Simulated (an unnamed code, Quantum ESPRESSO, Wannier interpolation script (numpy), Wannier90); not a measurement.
# AlFe3: intrinsic Hall effects, part 4 of 4

How large a transverse current does the Berry curvature of AlFe3 drive, and how does it follow the filling?

Quantum ESPRESSO and Wannier90; PBE, plane waves, spinors with spin–orbit coupling; Wannier interpolation.

So far. Step 9 (Sums over the zone): On the meshes from coarse to fine the spin Hall component z:xy at 300 K reads -175, -179 and -179 (hbar/e) S/cm. The last step changes it by under 1 %, so at the Fermi energy the sum has settled for this model.

### Step 10. Spin Hall conductivity by postw90

Level of this step: PBE plane-wave DFT on spinors with spin-orbit coupling, PseudoDojo norm-conserving fully relativistic potentials; Wannier interpolation, rigid bands, intrinsic parts; majority spin along the axis (Wannier90).

postw90 gives one component by its own formula, as a check of size and sign.

Input file w.win:

```
(the same file with)
berry = true
berry_task = shc
shc_method = qiao
berry_kmesh = 28 28 28
shc_alpha = 1
shc_beta = 2
shc_gamma = 3
kubo_adpt_smr = false
kubo_smr_fixed_en_width = 0.05
fermi_energy_min = 14.8445
fermi_energy_max = 16.8445
fermi_energy_step = 0.1
```

On the command line:

```
$ OMP_NUM_THREADS=1 mpirun -n 16 postw90.x w > shc.out
```

Output:

```text
[excerpt: banners, tables of k-points and intermediate centres left out]
                                    SYSTEM
                                    ------
                              Lattice Vectors (Ang)
                    a_1     0.000000   2.887142   2.887142
                    a_2     2.887142   0.000000   2.887142
                    a_3     2.887142   2.887142   0.000000
                   Unit Cell Volume:      48.13207  (Ang^3)
                        Reciprocal-Space Vectors (Ang^-1)
                    b_1    -1.088132   1.088132   1.088132
                    b_2     1.088132  -1.088132   1.088132
                    b_3     1.088132   1.088132  -1.088132
 *----------------------------------------------------------------------------*
 |   Site       Fractional Coordinate          Cartesian Coordinate (Ang)     |
 +----------------------------------------------------------------------------+
 | al   1   0.00000   0.00000   0.00000   |    0.00000   0.00000   0.00000    |
 | fe   1   0.50000   0.50000   0.50000   |    2.88714   2.88714   2.88714    |
 | fe   2   0.25000   0.25000   0.25000   |    1.44357   1.44357   1.44357    |
 | fe   3   0.75000   0.75000   0.75000   |    4.33071   4.33071   4.33071    |
 *----------------------------------------------------------------------------*
 *-------------------------------- POSTW90 -----------------------------------*
 |  Number of Wannier Functions               :                62             |
 |  Number of electrons per state             :                 1             |
 |  Scissor shift applied to conduction bands :             0.000             |
 |  Number of valence bands                   :       not defined             |
 |  Fermi energy     :      21 steps from   14.845 to   16.845 eV             |
[... cut ...]
 | Completeness relation is fully satisfied [Eq. (B1), PRB 56, 12847 (1997)]  |
 +----------------------------------------------------------------------------+
 |                  b_k Vectors (Ang^-1) and Weights (Ang^2)                  |
 |                  ----------------------------------------                  |
 |            No.         b_k(x)      b_k(y)      b_k(z)        w_b           |
 |            ---        --------------------------------     --------        |
 +----------------------------------------------------------------------------+
 |                           b_k Directions (Ang^-1)                          |
 |                           -----------------------                          |
 |            No.           x           y           z                         |
 |            ---        --------------------------------                     |
 +----------------------------------------------------------------------------+
 Reading restart information from file w.chk :
 written on   at 21:26:56 ... done
 Reading overlaps from w.mmn in get_AA_R
 Computed and read Wannier centres different. This can happen for guiding_centres=T
 Reading spin matrices from w.spn in get_SS_R : Created
 Reading spin matrices from w.spn in get_SHC_R : Created
 Reading overlaps from w.mmn in get_SHC_R
 Properties calculated in module  b e r r y
   * Spin Hall Conductivity
     Qiao's SHC (Phys.Rev.B 98.214402)
     Fermi energy scan
 Calculation started
 Interpolation grid: 28 28 28
 Using fixed smearing
       fixed smearing width    0.050 eV
 Output data files related to Spin Hall conductivity:
   * w-shc-fermiscan.dat
 All done: postw90 exiting
```

T = 0 K, mesh [28, 28, 28]. Spin Hall conductivity, z:xy against shift of the Fermi energy, zero at the Fermi energy typed for the model:

```
shift of the Fermi energy (eV)  spin Hall conductivity, z:xy ((hbar/e) S/cm)
                        -1.000                                         -37.2
                        -0.900                                          65.7
                        -0.800                                          35.2
                        -0.700                                           253
                        -0.600                                           497
                        -0.500                                         -46.6
                        -0.400                                          -212
                        -0.300                                         -40.8
                        -0.200                                          -102
                        -0.100                                          -336
                         0.000                                          -114
                         0.100                                         -55.1
                         0.200                                          -0.5
                         0.300                                             6
                         0.400                                          -3.3
                         0.500                                           2.6
                         0.600                                          16.3
                         0.700                                          75.4
                         0.800                                          20.3
                         0.900                                          23.8
                         1.000                                             9
```

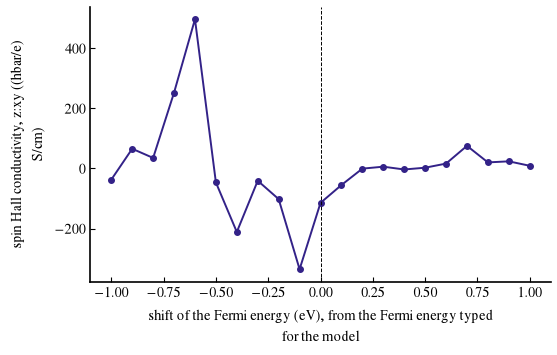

Spin Hall conductivity, z:xy against shift of the Fermi energy.

The scan is centred on the Fermi energy typed for the model. At zero temperature and on this coarse mesh it is a rough check: at zero shift it gives -114, and the dense sum at 300 K gave -179 for this component, at a Fermi energy moved by -29 meV. The two also damp close pairs of states differently (0.05 and 0.02 eV), which matters where spin–orbit splittings are that small.

### Step 11. Outcome

| Quantity | Value |
| --- | --- |
| state | ferromagnetic |
| anomalous Hall conductivity at 300 K (yz, zx, xy) | 0, 0, -651 S/cm |
| anomalous Nernst conductivity at 300 K (yz, zx, xy) | 0, 0, -3.52 A/(m K) |
| spin Hall conductivity z:xy (spin:current,field) at 300 K | -179 (hbar/e) S/cm |
| Wannier functions | 62, miss along the path 12 meV r.m.s. near the Fermi energy |

**Reading.** At 300 K the intrinsic Hall conductivity along the spin axis is -651 S/cm (in doubt, see below). The spin Hall conductivity z:xy is -179 (hbar/e) S/cm. Within ±1.0 eV this spin Hall component is largest in size, about 461, with the Fermi energy shifted by -0.60 eV, and it changes sign in that range; away from zero shift the mesh wasn't checked. In doubt: the Hall value (not converged in the mesh). A shift of the Fermi energy by ±0.1 eV moves the largest component between -936 and -187 S/cm, so doping, disorder or another functional can change it much. The curvature is concentrated in small spots (up to 792 Å² on the map), which is why the sums need dense meshes. In the results only the spin Hall component with the spin along the moments is given; where spin–orbit splittings are small, it also hangs on the damping of close pairs (0.02 eV here). Only the intrinsic part is computed; wherever there are carriers, scattering adds side-jump and skew parts of either sign. The typed magnetic state was kept; it was not shown to be the lowest, and a real sample may order otherwise. The cell comes from a database of computed structures and need not be a phase that has been made.

[Logs and program files are shortened in this print: banners, set-up blocks, solver, clock and traceback lines can be left out without a mark of their own.]

[Logs are printed without paths, hosts, clocks, repeated set-up lines and the standing remarks that a program may print on its own settings, such as how far it seeks lower states.]

[Hosts, paths, dates, database ids (printed as entryN), source tags and the programs' standing remarks are cut or masked in the printed files.]

[Where a cell is said to come from a database of computed structures, the database is the Materials Project.]

[Lattice constants of own cells that a recipe calls measured were typed without a cited source.]

[This study's Quantum ESPRESSO runs used version 7.5.]
